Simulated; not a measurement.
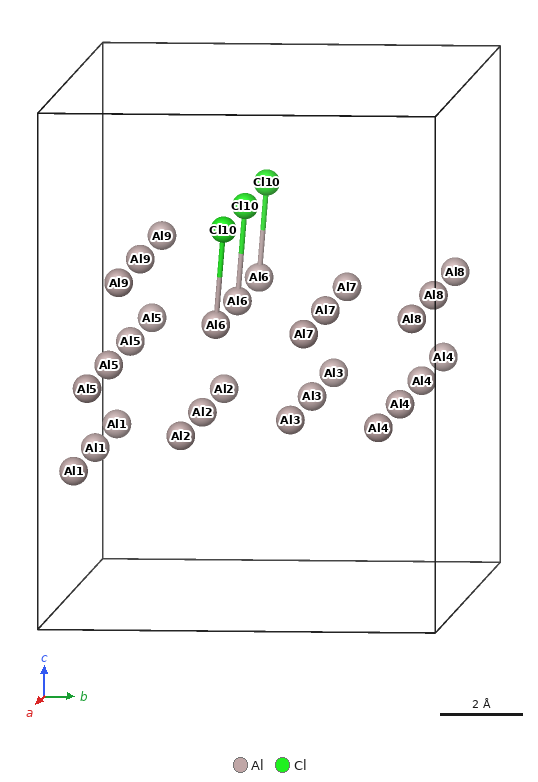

The input geometry (ball-and-stick view of the 3 × 1 repeat of the cell, with the vacuum cut short, seen slightly off an axis; atoms are numbered from 1 in the order of the input). An atom can appear more than once, as a periodic image.

**Geometry relaxation of Al9Cl (part 1 of 2)**

- system: Al9Cl (slab, 10 atoms in the cell)
- method: DFT PBE, scalar-relativistic, plane waves, PAW, PAW set soft_1, no spin polarisation

The structure derives from a Materials Project entry. The input holds or restrains some coordinates. Forces given for the steps count only the free coordinates. Figures and captions count atoms from 1; the log counts them from 0 in places.

Output
```
Engine: dft, aarch64-unknown-linux-gnu
Pseudopotentials: kind: paw
Pseudopotential: Al, paw, valence charge 3, recommended cutoff 420 eV (normal), [file]
Pseudopotential: Cl, paw, valence charge 7, recommended cutoff 420 eV (normal), [file]
Functional definition: PBE
  parameter kappa = 0.804
  parameter beta = 0.06672455060314922
  exchange = pbe_x(kappa = kappa, mu = beta*pi^2/3)
  correlation = pbe_c(beta = beta)
Crystal: 10 atoms, lattice volume = 561.711 Å³
Basis set: ecut = 420 eV, 10991 PW (Γ), exchange–correlation on 40×144×288 points (8 copies of the dense FFT grid, shifted against one another)
Bands: 27, of which v1, the nominal top of the filled ones, is band 17 counted from 1 (16 counted from 0)
Symmetry: 1 space group operations
Space group: P1 (ITA 1), of the structure as read, at distance tolerance 8.3e-5 Å
k-points: 14 of 27 (time reversal used)
Non-local potential: Al, projectors of the file, l = 0: 2, l = 1: 2, l = 2: 1
Non-local potential: Cl, projectors of the file, l = 0: 2, l = 1: 2, l = 2: 1
PAW form: soft (Blöchl's): semilocal exchange-correlation on the pseudo side does not see the compensation charge
PAW one-centre angular grid: Al, 110 points (default); XC on 64 Gauss nodes
PAW one-centre angular grid: Cl, 110 points (default); XC on 64 Gauss nodes
Initial density: superposition of atomic densities (neutral atoms: chi_scale 0, normalization atom)
Initial wavefunctions: pseudopotential atomic-orbital guess
Functional: x = pbe(κ = 0.804, μ = 0.2195149727645171), c = pbe(β = 0.06672455060314922)
SCF iter   1: F=—  HF=-5916.124484 eV  |F-HF|=—  |Δ(HF+E_count)|=         —  Δρ=1.60e-2  dr2=5.92e0  ethr=3.10e-3  p=0.000 e·Å  D=3.10e-8 V/Å  ΔV_dip=-0.00 eV  dr2_dipole=3.06e-1  V_vac-E_F(+/−)=6.25/6.25 eV  ⟨swp⟩=8.9  Hψ=2525  notcnv=0  defer=2
efield: sawtooth ramp at fractional position 0.8250 (placed from the atoms, in the widest stretch of the axis that holds none; the zero of the levels goes with the place), width 0.0400; the density the first Hamiltonian is built on has a dipole p = 0.000 e·Å; the dipole correction subtracts the counter field D = 3.10e-8 V/Å, which shifts the + side's vacuum level by -0.00 eV against the − side's; the planar-averaged density in the ramp window peaks in size at 2.1e-7 e/Å³
preconditioner: auto → LDOS  [insulator: Δε(μ)=0.108 eV  Ē_g=6.187 eV  σ=0.100 eV  W_gap=0.50  n_scr=46 (ndim 8)  ℏωp=8.9 eV  f_vac=0.533  D(μ)=5.30/eV (n_scr^D=24)  ε∞_Penn≈3.1  β→1.0]
SCF iter   2: F=—  HF=-5914.828503 eV  |F-HF|=—  |Δ(HF+E_count)|=    1.30e0  Δρ=9.61e-3  dr2=9.14e-1  ethr=3.10e-3  p=-0.082 e·Å  D=-2.64e-2 V/Å  ΔV_dip=0.54 eV  dr2_dipole=3.14e-2  V_vac-E_F(+/−)=4.78/4.25 eV  ⟨swp⟩=3.1  Hψ=921  notcnv=0  defer=46
SCF iter   3: F=—  HF=-5914.792834 eV  |F-HF|=—  |Δ(HF+E_count)|=   3.57e-2  Δρ=3.16e-3  dr2=1.49e-1  ethr=2.69e-3  p=-0.112 e·Å  D=-3.60e-2 V/Å  ΔV_dip=0.73 eV  dr2_dipole=2.38e-2  V_vac-E_F(+/−)=5.26/4.52 eV  ⟨swp⟩=2.0  Hψ=667  notcnv=0  defer=46
SCF iter   4: F=—  HF=-5914.774958 eV  |F-HF|=—  |Δ(HF+E_count)|=   1.79e-2  Δρ=7.72e-4  dr2=2.23e-2  ethr=4.38e-4  p=-0.125 e·Å  D=-4.04e-2 V/Å  ΔV_dip=0.82 eV  dr2_dipole=6.96e-4  V_vac-E_F(+/−)=5.17/4.35 eV  ⟨swp⟩=2.8  Hψ=625  notcnv=0  defer=40
SCF iter   5: F=—  HF=-5914.772718 eV  |F-HF|=—  |Δ(HF+E_count)|=   2.24e-3  Δρ=1.74e-4  dr2=5.74e-4  ethr=6.55e-5  p=-0.129 e·Å  D=-4.15e-2 V/Å  ΔV_dip=0.84 eV  dr2_dipole=3.87e-5  V_vac-E_F(+/−)=5.13/4.29 eV  ⟨swp⟩=2.2  Hψ=515  notcnv=0  defer=36
SCF iter   6: F=—  HF=-5914.772932 eV  |F-HF|=—  |Δ(HF+E_count)|=   2.15e-4  Δρ=1.28e-4  dr2=3.41e-4  ethr=1.69e-6  p=-0.132 e·Å  D=-4.24e-2 V/Å  ΔV_dip=0.86 eV  dr2_dipole=4.09e-5  V_vac-E_F(+/−)=5.13/4.27 eV  ⟨swp⟩=2.7  Hψ=658  notcnv=0  defer=36
SCF iter   7: F=—  HF=-5914.772929 eV  |F-HF|=—  |Δ(HF+E_count)|=   3.14e-6  Δρ=4.45e-5  dr2=4.78e-5  ethr=1.00e-6  p=-0.132 e·Å  D=-4.25e-2 V/Å  ΔV_dip=0.86 eV  dr2_dipole=5.48e-6  V_vac-E_F(+/−)=5.13/4.26 eV  ⟨swp⟩=1.5  Hψ=359  notcnv=0  defer=36
SCF iter   8: F=-5914.772922 eV  HF=-5914.772935 eV  |F-HF|=1.35e-5  |Δ(HF+E_count)|=   6.03e-6  Δρ=2.30e-5  dr2=1.23e-5  ethr=4.60e-8  p=-0.132 e·Å  D=-4.25e-2 V/Å  ΔV_dip=0.86 eV  dr2_dipole=2.64e-6  V_vac-E_F(+/−)=5.13/4.26 eV  ⟨swp⟩=19.4  Hψ=2657  notcnv=0
SCF 1 converged in 8 iterations: F = -5914.772922 eV  dr2 = 1.23e-5
  greatest PAW one-centre occupation: 0.913 electrons in one spin orbital (limit 2), on the Cl atom at site 9 (counted from 0), in its partial waves of l = 0
relax step   1: F+E_penalty+E_count = -5914.77292169 eV  Δ(F+E_penalty+E_count) = +0.000e0 eV  max|allowed force component| = 5.799e-1 eV/Å  Δτ_max = 0.0000 Å  (8 SCF iters, dr2 threshold 1.56e-5 eV, accepted)
Initial density: handed on by an earlier stage of this run
Initial wavefunctions: those handed on with the density
iter 1 solved again at ethr=9.79e-5 eV; its pass at ethr=3.10e-3 eV (dr2=3.33e-2 eV) is discarded
SCF iter   1: F=—  HF=-5914.837404 eV  |F-HF|=—  |Δ(HF+E_count)|=         —  Δρ=1.64e-3  dr2=3.50e-2  ethr=9.79e-5  p=-0.132 e·Å  D=-4.25e-2 V/Å  ΔV_dip=0.86 eV  dr2_dipole=4.05e-3  V_vac-E_F(+/−)=5.10/4.24 eV  ⟨swp⟩=2.8  Hψ=1492  notcnv=0  defer=34
efield: sawtooth ramp at fractional position 0.8250 (handed on by an earlier solve), width 0.0400; the density the first Hamiltonian is built on has a dipole p = -0.132 e·Å; the dipole correction subtracts the counter field D = -4.25e-2 V/Å, which shifts the + side's vacuum level by +0.86 eV against the − side's; the planar-averaged density in the ramp window peaks in size at 3.0e-7 e/Å³
preconditioner: auto → LDOS  [metal: Δε(μ)=0.033 eV  Ē_g=5.968 eV  σ=0.100 eV  W_gap=0.18  n_scr=46 (ndim 8)  ℏωp=8.9 eV  f_vac=0.557  D(μ)=5.12/eV (n_scr^D=22)  β→1.0]
SCF iter   2: F=—  HF=-5914.835823 eV  |F-HF|=—  |Δ(HF+E_count)|=   1.58e-3  Δρ=1.37e-3  dr2=2.09e-2  ethr=9.79e-5  p=-0.103 e·Å  D=-3.33e-2 V/Å  ΔV_dip=0.68 eV  dr2_dipole=6.07e-5  V_vac-E_F(+/−)=4.90/4.23 eV  ⟨swp⟩=3.1  Hψ=654  notcnv=0  defer=34
SCF iter   3: F=—  HF=-5914.829959 eV  |F-HF|=—  |Δ(HF+E_count)|=   5.86e-3  Δρ=2.61e-4  dr2=1.25e-3  ethr=6.16e-5  p=-0.115 e·Å  D=-3.69e-2 V/Å  ΔV_dip=0.75 eV  dr2_dipole=2.10e-4  V_vac-E_F(+/−)=4.98/4.23 eV  ⟨swp⟩=2.3  Hψ=611  notcnv=0  defer=34
SCF iter   4: F=—  HF=-5914.829709 eV  |F-HF|=—  |Δ(HF+E_count)|=   2.50e-4  Δρ=4.49e-5  dr2=7.45e-5  ethr=3.68e-6  p=-0.112 e·Å  D=-3.59e-2 V/Å  ΔV_dip=0.73 eV  dr2_dipole=1.23e-5  V_vac-E_F(+/−)=4.96/4.23 eV  ⟨swp⟩=2.4  Hψ=651  notcnv=0  defer=34
SCF iter   5: F=-5914.829702 eV  HF=-5914.829703 eV  |F-HF|=1.30e-6  |Δ(HF+E_count)|=   5.22e-6  Δρ=1.75e-5  dr2=3.22e-6  ethr=6.18e-8  p=-0.111 e·Å  D=-3.57e-2 V/Å  ΔV_dip=0.72 eV  dr2_dipole=1.52e-8  V_vac-E_F(+/−)=4.95/4.23 eV  ⟨swp⟩=16.1  Hψ=2583  notcnv=0
SCF 2 converged in 5 iterations: F = -5914.829702 eV  dr2 = 3.22e-6
relax step   2: F+E_penalty+E_count = -5914.82970212 eV  Δ(F+E_penalty+E_count) = -5.678e-2 eV  max|allowed force component| = 4.126e-1 eV/Å  Δτ_max = 0.1049 Å  (5 SCF iters, dr2 threshold 2.10e-5 eV, accepted)
iter 1 solved again at ethr=1.04e-3 eV; its pass at ethr=3.10e-3 eV (dr2=3.53e-1 eV) is discarded
SCF iter   1: F=—  HF=-5914.870071 eV  |F-HF|=—  |Δ(HF+E_count)|=         —  Δρ=3.80e-3  dr2=3.46e-1  ethr=1.04e-3  p=-0.111 e·Å  D=-3.57e-2 V/Å  ΔV_dip=0.72 eV  dr2_dipole=5.82e-2  V_vac-E_F(+/−)=4.88/4.16 eV  ⟨swp⟩=1.1  Hψ=1635  notcnv=0  defer=43
efield: sawtooth ramp at fractional position 0.8250 (handed on by an earlier solve), width 0.0400; the density the first Hamiltonian is built on has a dipole p = -0.111 e·Å; the dipole correction subtracts the counter field D = -3.57e-2 V/Å, which shifts the + side's vacuum level by +0.72 eV against the − side's; the planar-averaged density in the ramp window peaks in size at 3.1e-7 e/Å³
preconditioner: auto → LDOS  [metal: Δε(μ)=0.025 eV  Ē_g=6.068 eV  σ=0.100 eV  W_gap=0.14  n_scr=46 (ndim 8)  ℏωp=8.9 eV  f_vac=0.561  D(μ)=5.79/eV (n_scr^D=28)  β→1.0]
SCF iter   2: F=—  HF=-5914.837526 eV  |F-HF|=—  |Δ(HF+E_count)|=   3.25e-2  Δρ=3.21e-3  dr2=1.20e-1  ethr=1.02e-3  p=-0.057 e·Å  D=-1.82e-2 V/Å  ΔV_dip=0.37 eV  dr2_dipole=1.41e-3  V_vac-E_F(+/−)=4.51/4.14 eV  ⟨swp⟩=2.2  Hψ=671  notcnv=0  defer=43
SCF iter   3: F=—  HF=-5914.808606 eV  |F-HF|=—  |Δ(HF+E_count)|=   2.89e-2  Δρ=1.10e-3  dr2=2.76e-2  ethr=3.54e-4  p=-0.073 e·Å  D=-2.36e-2 V/Å  ΔV_dip=0.48 eV  dr2_dipole=5.64e-3  V_vac-E_F(+/−)=4.63/4.15 eV  ⟨swp⟩=2.8  Hψ=725  notcnv=0  defer=43
SCF iter   4: F=—  HF=-5914.803642 eV  |F-HF|=—  |Δ(HF+E_count)|=   4.96e-3  Δρ=4.09e-4  dr2=4.94e-3  ethr=8.11e-5  p=-0.062 e·Å  D=-2.00e-2 V/Å  ΔV_dip=0.41 eV  dr2_dipole=8.17e-4  V_vac-E_F(+/−)=4.56/4.16 eV  ⟨swp⟩=2.1  Hψ=506  notcnv=0  defer=43
SCF iter   5: F=—  HF=-5914.802933 eV  |F-HF|=—  |Δ(HF+E_count)|=   7.09e-4  Δρ=7.97e-5  dr2=1.59e-4  ethr=1.45e-5  p=-0.057 e·Å  D=-1.82e-2 V/Å  ΔV_dip=0.37 eV  dr2_dipole=2.56e-5  V_vac-E_F(+/−)=4.53/4.16 eV  ⟨swp⟩=2.4  Hψ=541  notcnv=0  defer=43
SCF iter   6: F=-5914.802922 eV  HF=-5914.802927 eV  |F-HF|=4.22e-6  |Δ(HF+E_count)|=   6.77e-6  Δρ=1.94e-5  dr2=7.30e-6  ethr=3.13e-8  p=-0.056 e·Å  D=-1.79e-2 V/Å  ΔV_dip=0.36 eV  dr2_dipole=3.78e-7  V_vac-E_F(+/−)=4.52/4.16 eV  ⟨swp⟩=18.1  Hψ=3020  notcnv=0
SCF 3 converged in 6 iterations: F = -5914.802922 eV  dr2 = 7.30e-6
relax step   3: F+E_penalty+E_count = -5914.80292230 eV  Δ(F+E_penalty+E_count) = +2.678e-2 eV  max|allowed force component| = 8.297e-1 eV/Å  Δτ_max = 0.1950 Å  (6 SCF iters, dr2 threshold 1.06e-5 eV, rejected (line search))
SCF iter   1: F=—  HF=-5914.865233 eV  |F-HF|=—  |Δ(HF+E_count)|=         —  Δρ=2.04e-3  dr2=9.60e-2  ethr=2.85e-3  p=-0.056 e·Å  D=-1.79e-2 V/Å  ΔV_dip=0.36 eV  dr2_dipole=1.51e-2  V_vac-E_F(+/−)=4.56/4.19 eV  ⟨swp⟩=2.9  Hψ=872  notcnv=0  defer=43
efield: sawtooth ramp at fractional position 0.8250 (handed on by an earlier solve), width 0.0400; the density the first Hamiltonian is built on has a dipole p = -0.056 e·Å; the dipole correction subtracts the counter field D = -1.79e-2 V/Å, which shifts the + side's vacuum level by +0.36 eV against the − side's; the planar-averaged density in the ramp window peaks in size at 4.2e-7 e/Å³
preconditioner: auto → LDOS  [metal: Δε(μ)=0.043 eV  Ē_g=6.075 eV  σ=0.100 eV  W_gap=0.24  n_scr=46 (ndim 8)  ℏωp=8.9 eV  f_vac=0.559  D(μ)=5.01/eV (n_scr^D=22)  β→1.0]
SCF iter   2: F=—  HF=-5914.854087 eV  |F-HF|=—  |Δ(HF+E_count)|=   1.11e-2  Δρ=1.50e-3  dr2=2.51e-2  ethr=2.82e-4  p=-0.088 e·Å  D=-2.84e-2 V/Å  ΔV_dip=0.58 eV  dr2_dipole=3.06e-6  V_vac-E_F(+/−)=4.78/4.20 eV  ⟨swp⟩=2.2  Hψ=731  notcnv=0  defer=43
SCF iter   3: F=—  HF=-5914.848061 eV  |F-HF|=—  |Δ(HF+E_count)|=   6.03e-3  Δρ=6.00e-4  dr2=5.59e-3  ethr=7.39e-5  p=-0.076 e·Å  D=-2.45e-2 V/Å  ΔV_dip=0.50 eV  dr2_dipole=8.58e-4  V_vac-E_F(+/−)=4.70/4.20 eV  ⟨swp⟩=3.0  Hψ=631  notcnv=0  defer=43
SCF iter   4: F=—  HF=-5914.846843 eV  |F-HF|=—  |Δ(HF+E_count)|=   1.22e-3  Δρ=1.74e-4  dr2=5.61e-4  ethr=1.65e-5  p=-0.082 e·Å  D=-2.63e-2 V/Å  ΔV_dip=0.53 eV  dr2_dipole=6.77e-5  V_vac-E_F(+/−)=4.73/4.20 eV  ⟨swp⟩=2.4  Hψ=547  notcnv=0  defer=43
SCF iter   5: F=—  HF=-5914.846747 eV  |F-HF|=—  |Δ(HF+E_count)|=   9.63e-5  Δρ=2.64e-5  dr2=1.27e-5  ethr=1.65e-6  p=-0.083 e·Å  D=-2.68e-2 V/Å  ΔV_dip=0.54 eV  dr2_dipole=1.70e-6  V_vac-E_F(+/−)=4.74/4.20 eV  ⟨swp⟩=2.6  Hψ=622  notcnv=0  defer=43
SCF iter   6: F=—  HF=-5914.846784 eV  |F-HF|=—  |Δ(HF+E_count)|=   3.67e-5  Δρ=8.92e-6  dr2=1.35e-6  ethr=3.73e-8  p=-0.084 e·Å  D=-2.69e-2 V/Å  ΔV_dip=0.55 eV  dr2_dipole=8.35e-8  V_vac-E_F(+/−)=4.74/4.20 eV  ⟨swp⟩=2.3  Hψ=644  notcnv=0  defer=43
iter 7 did not close the SCF: its close was put off until two iterations running show no level that it waits for move by more than its bar (scf_convergence_deferred on its scf_iter line)
SCF iter   7: F=-5914.846784 eV  HF=-5914.846784 eV  |F-HF|=1.04e-8  |Δ(HF+E_count)|=   2.18e-7  Δρ=2.04e-6  dr2=5.64e-8  ethr=2.94e-10  p=-0.084 e·Å  D=-2.69e-2 V/Å  ΔV_dip=0.55 eV  dr2_dipole=1.07e-9  V_vac-E_F(+/−)=4.74/4.20 eV  ⟨swp⟩=15.9  Hψ=2695  notcnv=0
iter 8 did not close the SCF: its close was put off until two iterations running show no level that it waits for move by more than its bar (scf_convergence_deferred on its scf_iter line)
SCF iter   8: F=-5914.846784 eV  HF=-5914.846784 eV  |F-HF|=2.62e-9  |Δ(HF+E_count)|=   3.58e-8  Δρ=8.25e-7  dr2=9.01e-9  ethr=1.66e-10  p=-0.084 e·Å  D=-2.70e-2 V/Å  ΔV_dip=0.55 eV  dr2_dipole=3.65e-10  V_vac-E_F(+/−)=4.74/4.20 eV  ⟨swp⟩=4.4  Hψ=1561  notcnv=0
SCF iter   9: F=-5914.846784 eV  HF=-5914.846784 eV  |F-HF|=2.46e-9  |Δ(HF+E_count)|=   5.55e-9  Δρ=2.24e-7  dr2=5.32e-10  ethr=2.65e-11  p=-0.084 e·Å  D=-2.70e-2 V/Å  ΔV_dip=0.55 eV  dr2_dipole=8.10e-13  V_vac-E_F(+/−)=4.74/4.20 eV  ⟨swp⟩=3.6  Hψ=1350  notcnv=0
SCF 4 converged in 9 iterations: F = -5914.846784 eV  dr2 = 5.32e-10
relax step   4: F+E_penalty+E_count = -5914.84678398 eV  Δ(F+E_penalty+E_count) = -1.708e-2 eV  max|allowed force component| = 6.589e-2 eV/Å  Δτ_max = 0.0917 Å  (9 SCF iters, accepted)
SCF iter   1: F=—  HF=-5914.847307 eV  |F-HF|=—  |Δ(HF+E_count)|=         —  Δρ=2.15e-4  dr2=1.14e-3  ethr=3.20e-5  p=-0.084 e·Å  D=-2.70e-2 V/Å  ΔV_dip=0.55 eV  dr2_dipole=1.96e-4  V_vac-E_F(+/−)=4.75/4.20 eV  ⟨swp⟩=2.6  Hψ=778  notcnv=0  defer=4
efield: sawtooth ramp at fractional position 0.8250 (handed on by an earlier solve), width 0.0400; the density the first Hamiltonian is built on has a dipole p = -0.084 e·Å; the dipole correction subtracts the counter field D = -2.70e-2 V/Å, which shifts the + side's vacuum level by +0.55 eV against the − side's; the planar-averaged density in the ramp window peaks in size at 4.2e-7 e/Å³
preconditioner: auto → LDOS  [metal: Δε(μ)=0.032 eV  Ē_g=6.033 eV  σ=0.100 eV  W_gap=0.17  n_scr=46 (ndim 8)  ℏωp=8.9 eV  f_vac=0.559  D(μ)=5.15/eV (n_scr^D=22)  β→1.0]
SCF iter   2: F=—  HF=-5914.847185 eV  |F-HF|=—  |Δ(HF+E_count)|=   1.23e-4  Δρ=1.65e-4  dr2=2.99e-4  ethr=3.34e-6  p=-0.087 e·Å  D=-2.81e-2 V/Å  ΔV_dip=0.57 eV  dr2_dipole=3.77e-7  V_vac-E_F(+/−)=4.77/4.20 eV  ⟨swp⟩=2.3  Hψ=724  notcnv=0  defer=4
SCF iter   3: F=—  HF=-5914.847114 eV  |F-HF|=—  |Δ(HF+E_count)|=   7.08e-5  Δρ=6.45e-5  dr2=6.57e-5  ethr=8.80e-7  p=-0.086 e·Å  D=-2.77e-2 V/Å  ΔV_dip=0.56 eV  dr2_dipole=9.90e-6  V_vac-E_F(+/−)=4.76/4.20 eV  ⟨swp⟩=3.2  Hψ=704  notcnv=0  defer=4
SCF iter   4: F=—  HF=-5914.847145 eV  |F-HF|=—  |Δ(HF+E_count)|=   3.10e-5  Δρ=2.12e-5  dr2=8.89e-6  ethr=1.93e-7  p=-0.087 e·Å  D=-2.79e-2 V/Å  ΔV_dip=0.57 eV  dr2_dipole=1.20e-6  V_vac-E_F(+/−)=4.77/4.20 eV  ⟨swp⟩=2.5  Hψ=519  notcnv=0  defer=4
SCF iter   5: F=—  HF=-5914.847144 eV  |F-HF|=—  |Δ(HF+E_count)|=   1.20e-6  Δρ=3.23e-6  dr2=1.94e-7  ethr=2.61e-8  p=-0.087 e·Å  D=-2.80e-2 V/Å  ΔV_dip=0.57 eV  dr2_dipole=2.45e-8  V_vac-E_F(+/−)=4.77/4.20 eV  ⟨swp⟩=2.6  Hψ=591  notcnv=0  defer=4
SCF iter   6: F=-5914.847144 eV  HF=-5914.847144 eV  |F-HF|=2.44e-9  |Δ(HF+E_count)|=   4.19e-8  Δρ=9.34e-7  dr2=1.66e-8  ethr=2.94e-10  p=-0.087 e·Å  D=-2.80e-2 V/Å  ΔV_dip=0.57 eV  dr2_dipole=1.27e-9  V_vac-E_F(+/−)=4.77/4.20 eV  ⟨swp⟩=12.8  Hψ=2116  notcnv=0
SCF 5 converged in 6 iterations: F = -5914.847144 eV  dr2 = 1.66e-8
relax step   5: F+E_penalty+E_count = -5914.84714379 eV  Δ(F+E_penalty+E_count) = -3.598e-4 eV  max|allowed force component| = 7.227e-5 eV/Å  Δτ_max = 0.0110 Å  (6 SCF iters, accepted)
```

The PBE relaxation behind this (10 atoms in its input) took 3.8 min of wall time on one thread of Arm Neoverse N1, with a peak memory of 0.62 GiB. Command: `dft run input.yaml --threads 1 --pin off --max-ram 3072MiB --backend cpu --events-out ev --progress --plain --runs-dir out`. The host was shared, so the time is rough. The program was a development build.
